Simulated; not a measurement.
# C_Si (−1) in a 126-atom cell of Si3N4 (P6_3/m), part 2 of 2

One charge state (−1) of a substitutional impurity in Si3N4 (P6_3/m), run in a cell of 126 host atoms with 1 Si taken out and 1 C put in.

Plane-wave PAW DFT, PBEsol; relaxation and single points of a defect supercell at fixed charge in a uniform background.

So far: Set-up; Relaxing the atoms, PBEsol.

### 2. Relaxing the atoms, PBEsol (continued)

Level of this step: plane-wave PAW DFT, PBEsol; relaxation of all atoms of a defect supercell at fixed charge in a uniform background; PAW set soft_1.

Step by step:

| step | energy less that of the first step (eV) | largest force component (eV/Å) |
| --- | --- | --- |
| 1 | 0.0000 | 3.2011 |
| 2 | -3.6494 | 1.7970 |
| 3 | -5.7736 | 0.7074 |
| 4 | -5.8851 | 0.3766 |
| 5 | -5.8384 | 0.4543 |
| 6 | -5.9329 | 0.2208 |
| 7 | -5.9438 | 0.4451 |
| 8 | -5.9694 | 0.2257 |
| 9 | -5.9882 | 0.3650 |
| 10 | -6.0265 | 0.4512 |
| 11 | -6.0727 | 0.3341 |
| 12 | -5.9232 | 1.3572 |
| 13 | -6.0945 | 0.1660 |
| 14 | -6.0927 | 0.1878 |
| 15 | -6.0981 | 0.0304 |
| 16 | -6.0981 | 0.0255 |
| 17 | -6.0983 | 0.0021 |

Relaxation steps 5, 12, 14, 16 were tried and not accepted.

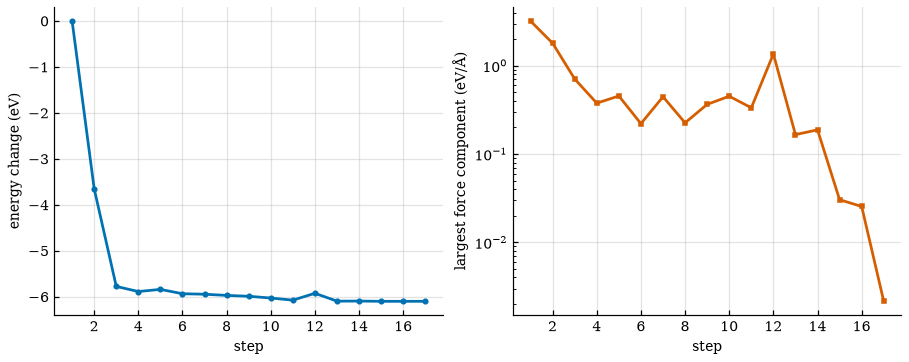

Energy and largest force along the relaxation.

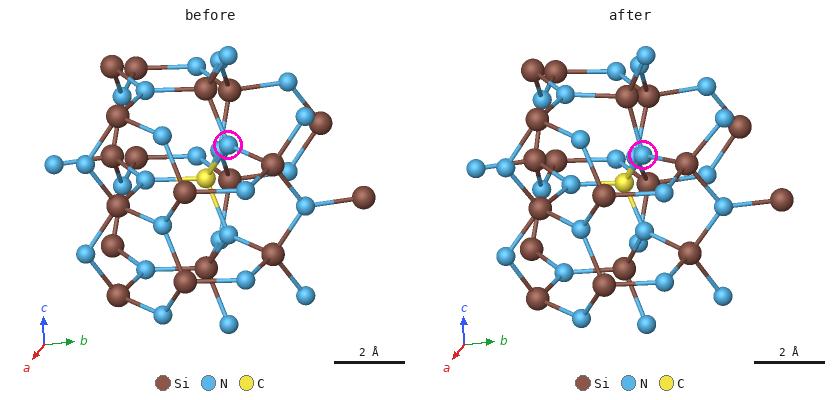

Before and after: the atoms that start within 5 Å of the centre. N113, which moves most, is ringed if it is among them.

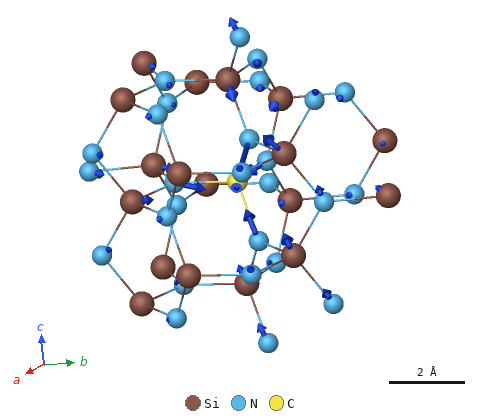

Displacements in the relaxation from the typed sites near the centre, exaggerated, the mean shift taken out; the longest in the cell stands for 0.36 Å.

The atoms that moved most (Å, from the sites as typed, ahead of the random displacement, the mean shift of all atoms taken out):

| atom | dx | dy | dz | length |
| --- | --- | --- | --- | --- |
| N113 | 0.007 | -0.204 | -0.301 | 0.364 |
| N71 | -0.007 | -0.161 | 0.159 | 0.226 |
| Si89 | 0.022 | -0.212 | 0.058 | 0.221 |
| N62 | -0.155 | 0.091 | -0.053 | 0.187 |
| N67 | 0.156 | 0.035 | -0.039 | 0.164 |
| Si86 | 0.041 | 0.137 | -0.079 | 0.164 |
| Si47 | -0.013 | -0.124 | 0.085 | 0.151 |
| Si91 | 0.092 | 0.070 | -0.021 | 0.117 |

The largest force component ends at 0.0021 eV/Å, within the tolerance of 0.02 eV/Å. The energy fell by 6.10 eV, counted from the randomly displaced start.

Neighbours of C44 at the end:

| atom | distance (Å) |
| --- | --- |
| N113 | 1.477 |
| N71 | 1.498 |
| N62 | 1.529 |
| N67 | 1.535 |
| Si2 | 2.768 |
| Si52 | 2.855 |
| Si86 | 2.912 |
| Si56 | 2.921 |
| Si49 | 2.927 |
| Si91 | 2.936 |
| Si47 | 2.941 |

### 3. Single point

Defect states can disperse in a cell of this size, so the energy is taken again at a 2×2×2 shifted mesh, on the relaxed structure. This run also reports how far each state near the gap is spread, and the spin density at the nuclei.

The sampling is now a 2×2×2 shifted mesh.

qm1_M1.point/input.yaml

```yaml
crystal:
  checkpoint: "../qm1_M1.relax.run"
  host: checkpoint
total_charge: -1
basis:
  ecutwfc: 420
  xc_grid: 2
hamiltonian:
  xc: pbesol
  pseudopotentials: { kind: paw, paw: { folder: soft_1 }, xc_functional: pbe }
kpoints:
  mp_grid: { grid: [2, 2, 2], shift: [0.5, 0.5, 0.5] }
magnetization:
  spin_polarized: true
  initial_magnetization: 1
  spin_locking: { lock_magnetization: hard }
scf:
  occupations: { method: fermi_dirac, width: 0.01 }
  max_iter: 80
output:
  forces: true
  eigenvalues: true
  charged_corrections:
    epsilon: [4.29, 4.29, 4.37]
    static_epsilon: [8.29, 8.29, 8.25]
    defect_position: [0.352834, 0.473222, 0.583333]
  eigenstates: { localisation: true }
  populations: true
  efg: {}
  band_densities: [{ bands: [v1, v1] }, { bands: [c1, c1] }]
  write_density: true
  write_potential: true
  volumetric_format: npy
checkpoint:
  read: "../qm1_M1.relax.run"
  write: "../qm1_M1.point.run"
  compress: false
  write_wavefunctions: false
  write_every: 100000
```

Launch:

```sh
> dft run input.yaml --threads 8 --pin off --max-ram 22609MiB --backend cpu --events-out ev --progress --plain --runs-dir out
```

Numbers of over 12 decimals in the logs are rounded to 6 here.

What it wrote:

```text
[...]
crystal.checkpoint: the structure is that of <dir>, a `relax` run, at its step 17: its result, under pbesol at a charge of -1 e; 126 atoms read, 0 with a starting moment; crystal.structure_sha256 for this input is
[...]
Crystal: 126 atoms, lattice volume = 1318.628 Å³
Basis set: ecut = 420 eV, 25805 PW (Γ), exchange–correlation on 180×180×120 points (8 copies of the dense FFT grid, shifted against one another)
Bands: 415, of which v1, the nominal top of the filled ones, is band 289 counted from 1 (288 counted from 0)
Symmetry: 1 space group operations
[...]
k-points: 4 of 8 (time reversal used)
[...]
Starting moments: Σ|m| = 1 μB on 126 of 126 sites; this step starts from the density that it was given
[...]
iter 1 solved again at ethr=1.30e-7 eV; its pass at ethr=3.10e-3 eV (dr2=7.52e-4 eV) is discarded
[...]
SCF iter   5: F=-60572.553635 eV  HF=-60572.553635 eV  |F-HF|=2.15e-9  |Δ(HF+E_count)|=   2.51e-8  Δρ=2.68e-7 (↑2.68e-7 ↓2.50e-7)  dr2=4.79e-9  dr2_m=4.85e-11  M=1.000 μB ∫|m|=1.061 μB  ethr=5.61e-12  ⟨swp⟩=7.6  Hψ=16792  notcnv=0
SCF 1 converged in 5 iterations: F = -60572.553635 eV  dr2 = 4.79e-9
[...]
SCF converged after 5 iterations
Magnetization: 1.0000 μB (289.0000 up, 288.0000 down)
Absolute magnetization: 1.0605 μB (∫|ρ↑−ρ↓|, with the PAW one-centre terms)
[...]
Per-site moments (μB) at R_I (Å): [(4.684425904087373e-5, 0.718013), (0.013617, 0.708235), (6.772473736580485e-5, 0.717196), [... 123 left out ...]
Free energy (F): -60572.553635 eV
[...]
Internal energy: -60572.553635 eV  (E = F + TS)
E sigma→0 (E₀):  -60572.553635 eV
Fermi energy:    11.411924 (↑ 11.687130, ↓ 9.938893) eV
[...]
--- Forces (eV/Å), atoms counted from 1 ---
  atom   1  Si     0.00082035    -0.00049156     0.00088667
  atom   2  Si     0.00191792    -0.00103094     0.00018213
  [... 41 atoms left out ...]
  atom  44  C     -0.00176289     0.00088314     0.00304838
  [... 7 atoms left out ...]
  atom  52  Si    -0.00097025    -0.00070365     0.00001904
  [... 3 atoms left out ...]
  atom  56  Si     0.00042823     0.00067685    -0.00199548
  [... 5 atoms left out ...]
  atom  62  N      0.00048723     0.00198827    -0.00206383
  [... 4 atoms left out ...]
  atom  67  N     -0.00117346    -0.00123166    -0.00247863
  [... 3 atoms left out ...]
  atom  71  N      0.00036495    -0.00256078     0.00228573
  [... 14 atoms left out ...]
  atom  86  Si     0.00217421     0.00059711    -0.00130920
  [... 2 atoms left out ...]
  atom  89  Si     0.00265861    -0.00103780    -0.00030024
  [... 23 atoms left out ...]
  atom 113  N     -0.00008781    -0.00081903    -0.00835325
  [... 13 atoms left out ...]
  max |Σ_I F_I| component: 1.95e-5 eV/Å
--- PAW observables at the nuclei: V_zz in 10²¹ V/m², potentials from the cell's mean, atoms counted from 1 ---
  [... 2 lines on atoms farther from the defect left out ...]
  atom   2  Si V_zz =    +1.419409   η = 0.9247   by run symmetry: allowed
            electrostatic potential = -1360.094463 V   contact ρ = 12821.071538 e/Å³   contact ρ_s (e/Å³): all electrons +0.856080, valence +0.872833
  [... 82 lines on atoms farther from the defect left out ...]
  atom  44  C  V_zz =    -1.029686   η = 0.5428   by run symmetry: allowed
[...]
atom  52  Si V_zz =    +2.058944   η = 0.2401   by run symmetry: allowed
[...]
atom  56  Si V_zz =    -0.903221   η = 0.2150   by run symmetry: allowed
[...]
atom  62  N  V_zz =    -7.916791   η = 0.8088   by run symmetry: allowed
[...]
atom  67  N  V_zz =    -7.658293   η = 0.7905   by run symmetry: allowed
[...]
atom  71  N  V_zz =    -7.413086   η = 0.8880   by run symmetry: allowed
[...]
atom  86  Si V_zz =    +2.110959   η = 0.4663   by run symmetry: allowed
[...]
atom  89  Si V_zz =    -1.078692   η = 0.6651   by run symmetry: allowed
[...]
atom 113  N  V_zz =    +7.306571   η = 0.7711   by run symmetry: allowed
[...]
F Makov-Payne    = n/a  (the rows are of the electrons' constant alone; dft place-levels tells what screens the charge)
[...]
--- Band table (eV; the first three rows and the last of 8) ---
[...]
[... further k-points left out ...]
--- Löwdin populations: 126 sites ---
  site symbol       q [e]    m [muB]
     0     Si      2.6532     0.0002
     1     Si      2.6717     0.0467
  [... 41 atoms left out ...]
    43      C      3.5925     0.0776
  [... 7 atoms left out ...]
    51     Si      2.6668     0.0009
  [... 3 atoms left out ...]
    55     Si      2.6684     0.0019
  [... 5 atoms left out ...]
    61      N      5.6751    -0.0019
  [... 4 atoms left out ...]
    66      N      5.6752     0.0000
  [... 3 atoms left out ...]
    70      N      5.6680     0.0089
  [... 14 atoms left out ...]
    85     Si      2.8182     0.2496
  [... 2 atoms left out ...]
    88     Si      2.7903     0.1702
  [... 23 atoms left out ...]
   112      N      5.6660     0.0845
  [... 13 atoms left out ...]
  spilling = 0.014141 (of n_electrons = 577.000000)
--- Band densities, each state counted as filled ---
  window                                       electrons  max residual (eV)  cut levels
  bands: [v1, v1]                    1.000000 + 1.000000             3.4e-4           0
  bands: [c1, c1]                    1.000000 + 1.000000             2.0e-4           0
```

The job ended after 4.9 min (8 threads of Arm Neoverse V2, shared host; peak memory 16 GiB; 35 min of CPU time).

The column dr2 measures how far the density is from self-consistency, as an energy; F and HF (Harris–Foulkes) agree once it is small.

Under PBEsol at a 2×2×2 shifted mesh the largest force component on this structure is 0.01 eV/Å.

From eigenstates.tsv, first k-point; energies on the run's zero. The participation number counts the atoms that a state is spread over, of 126; bands count from 0.

| spin | band | energy (eV) | occupation | participation | largest share on | share |
| --- | --- | --- | --- | --- | --- | --- |
| down | 282 | 7.615 | 1.00 | 27.1 | N66 | 0.09 |
| down | 283 | 7.666 | 1.00 | 38.3 | N106 | 0.07 |
| down | 284 | 7.684 | 1.00 | 50.9 | N22 | 0.05 |
| down | 285 | 7.803 | 1.00 | 28.4 | N66 | 0.09 |
| down | 286 | 7.887 | 1.00 | 34.7 | N104 | 0.08 |
| down | 287 | 7.991 | 1.00 | 14.7 | N62 | 0.18 |
| down | 288 | 11.832 | 0.00 | 13.2 | Si86 | 0.18 |
| down | 289 | 12.430 | 0.00 | 51.2 | Si91 | 0.06 |
| down | 290 | 12.524 | 0.00 | 96.0 | Si85 | 0.02 |
| down | 291 | 12.623 | 0.00 | 95.0 | Si16 | 0.02 |
| down | 292 | 12.710 | 0.00 | 89.4 | Si49 | 0.03 |
| up | 283 | 7.661 | 1.00 | 48.7 | N106 | 0.06 |
| up | 284 | 7.676 | 1.00 | 45.4 | N22 | 0.06 |
| up | 285 | 7.797 | 1.00 | 29.6 | N66 | 0.09 |
| up | 286 | 7.873 | 1.00 | 38.9 | N104 | 0.07 |
| up | 287 | 7.969 | 1.00 | 15.0 | N62 | 0.19 |
| up | 288 | 10.990 | 1.00 | 9.9 | Si86 | 0.21 |
| up | 289 | 12.389 | 0.00 | 44.9 | Si91 | 0.07 |
| up | 290 | 12.515 | 0.00 | 95.2 | Si88 | 0.02 |
| up | 291 | 12.601 | 0.00 | 97.9 | Si16 | 0.02 |
| up | 292 | 12.693 | 0.00 | 92.6 | Si49 | 0.03 |
| up | 293 | 12.833 | 0.00 | 99.9 | Si52 | 0.03 |

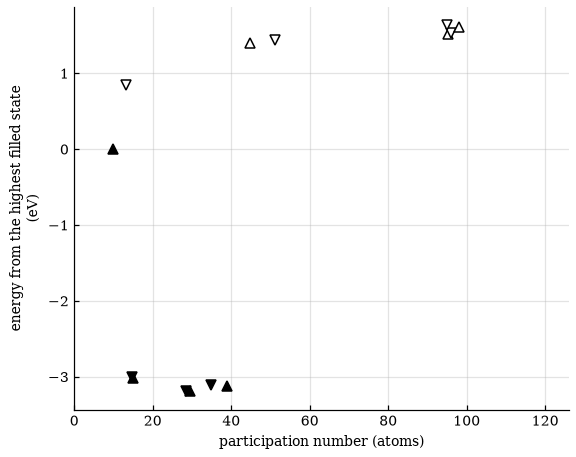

States next to the filling edge at the first k-point: energy against spread. Filled marks are occupied, open marks empty; triangles up and down are the spins.

Under PBEsol at the first k-point of a 2×2×2 shifted mesh, the highest filled state is spin up, spread over 10 of 126 atoms, and the lowest empty one, 0.84 eV above it, is spin down, spread over 13 of 126 atoms.

Löwdin populations of the atoms near the centre, and their excess over far atoms of the same element, which can also hold differences between inequivalent host sites (the log counts sites from 0):

| atom | distance from the centre (Å) | electrons | excess |
| --- | --- | --- | --- |
| C44 | 0.10 | 3.592 | - |
| N113 | 1.38 | 5.666 | -0.240 |
| N71 | 1.52 | 5.668 | -0.238 |
| N62 | 1.56 | 5.675 | -0.231 |
| N67 | 1.59 | 5.675 | -0.231 |
| Si86 | 2.84 | 2.818 | 0.166 |
| Si2 | 2.84 | 2.672 | 0.019 |
| Si89 | 2.91 | 2.790 | 0.138 |

The largest moments in the atoms' spheres: C44 0.05, N113 0.05, Si86 0.05, N29 0.05, N119 0.04, Si89 0.03 μB.

Contact couplings A = (2/3) μ0 ge μB gN μN ρs / (2S h), for each element's most abundant magnetic isotope:

| atom | isotope | distance from the centre (Å) | contact spin density (e/Å³) | A (MHz) |
| --- | --- | --- | --- | --- |
| Si86 | 29Si | 2.84 | 2.06 | -270.9 |
| C44 | 13C | 0.10 | 1.14 | 189.8 |
| N113 | 14N | 1.38 | 2.75 | 131.8 |
| Si2 | 29Si | 2.84 | 0.856 | -112.7 |
| Si89 | 29Si | 2.91 | 0.653 | -86.1 |
| N29 | 14N | 4.36 | 1.27 | 60.8 |
| Si95 | 29Si | 5.51 | 0.381 | -50.2 |
| N119 | 14N | 4.41 | 0.786 | 37.6 |
| Si5 | 29Si | 5.09 | 0.125 | -16.5 |
| N71 | 14N | 1.52 | 0.243 | 11.6 |

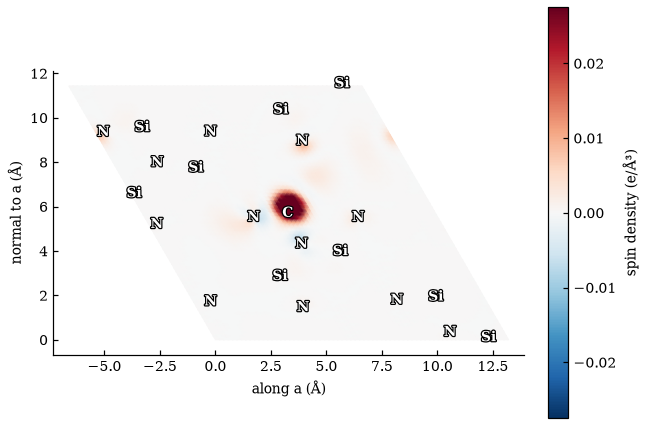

Spin density in the ab plane at fractional z = 0.583, through the centre, with atoms of Si and C and N within 0.45 Å of it.

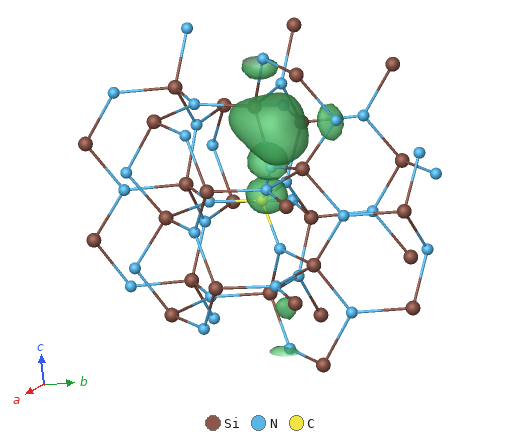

Surface of spin density = 0.036 e/Å³, which holds about 50 % of the integral of its size. Atoms within 5.5 Å of the centre are drawn.

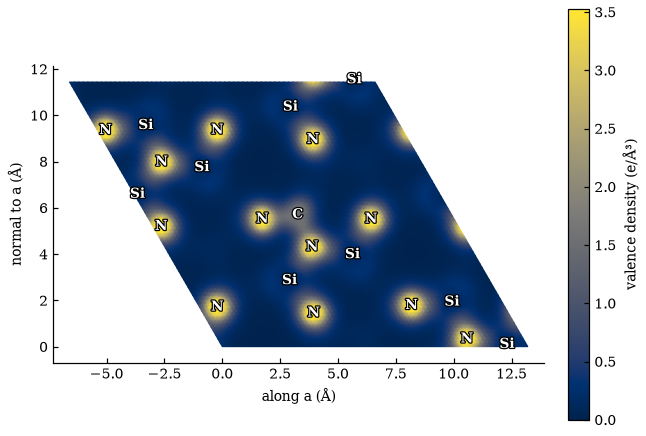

Valence density in the ab plane at fractional z = 0.583, through the centre, with atoms of Si and C and N within 0.45 Å of it. It is the smooth field of the valence electrons, not physical close to the nuclei.

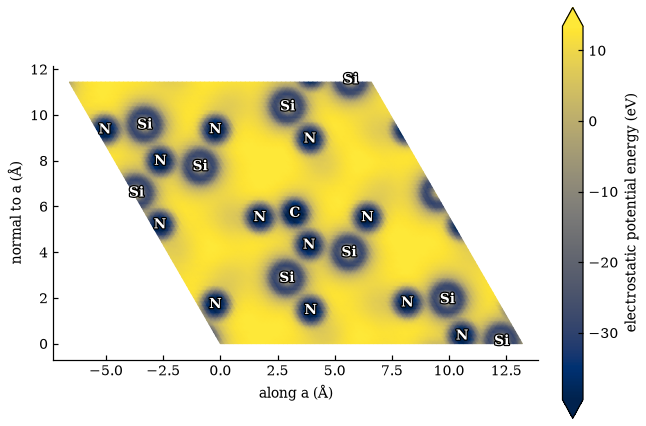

Electrostatic potential energy in the ab plane at fractional z = 0.583, through the centre, with atoms of Si and C and N within 0.45 Å of it. With pseudopotentials it is smooth inside the atoms' cores, unlike the true potential.

From the caveats of place-levels on the PBEsol run of this state at a 2×2×2 shifted mesh, each cut to its opening words:

- charge −1 (1 μB): flagged: stability check not made

### 4. Results

```yaml
charge: −1
total_moment: 1.00 μB, locked in the input
energy_gained_in_the_first_finished_relaxation_of_this_state_as_set_up: 6.10 eV, from the randomly displaced start
largest_displacement_from_the_ideal_sites: 0.36 Å
neighbours_of_c44: N 1.48, N 1.50, N 1.53, N 1.54, Si 2.77, Si 2.85, Si 2.91 Å
correction_by_place_levels_image_charge_and_alignment_pbesol: 0.23 eV
move_of_c44_off_its_site: 0.10 Å
highest_filled_state_at_the_first_k_point: spin up, spread over 10 of 126 atoms
lowest_empty_state_at_the_first_k_point: 0.84 eV above it, spin down, spread over 13 of 126 atoms
largest_contact_hyperfine_coupling: -271 MHz (29Si, Si86)
```

In words: At charge −1 the cell relaxes by 6.10 eV from its start (a figure that depends in part on that start) in its first finished relaxation; after the last one (PBEsol) atoms stand up to 0.36 Å from the ideal sites; at the first k-point the highest filled state is spread over 10 of 126 atoms and the lowest empty one lies 0.84 eV above it. place-levels (PBEsol) holds charge −1 at 1 μB, and puts (0/−1) at 3.78 eV above the valence top, with a gap of 4.19 eV. The energy fell by 6.098 eV from the randomly displaced start; against the sites as typed, N113 ends farthest off, by 0.36 Å, once the mean shift is taken out. Against a neutral run at the same places, place-levels reads the difference in charge as narrow (1.44 Å where it is widest against the cell, wide from 1.51 Å); the carrier so read can be that of either run. What this leaves open: the images are only 8.7 Å apart; PBEsol makes the gap too small and tends to spread out bound carriers.

[Logs are printed without paths, hosts, clocks, repeated set-up lines and the standing remarks that a program may print on its own settings, such as how far it seeks lower states.]

[Hosts, paths, dates, database ids (printed as entryN), source tags and the programs' standing remarks are cut or masked in the printed files.]

[A defect's name tells the site on which it was built; relaxed atoms can leave that site.]

[For some hosts the program warned that the k-mesh of the response run may be too coarse for force constants and the static dielectric constant; such warnings are not shown here.]
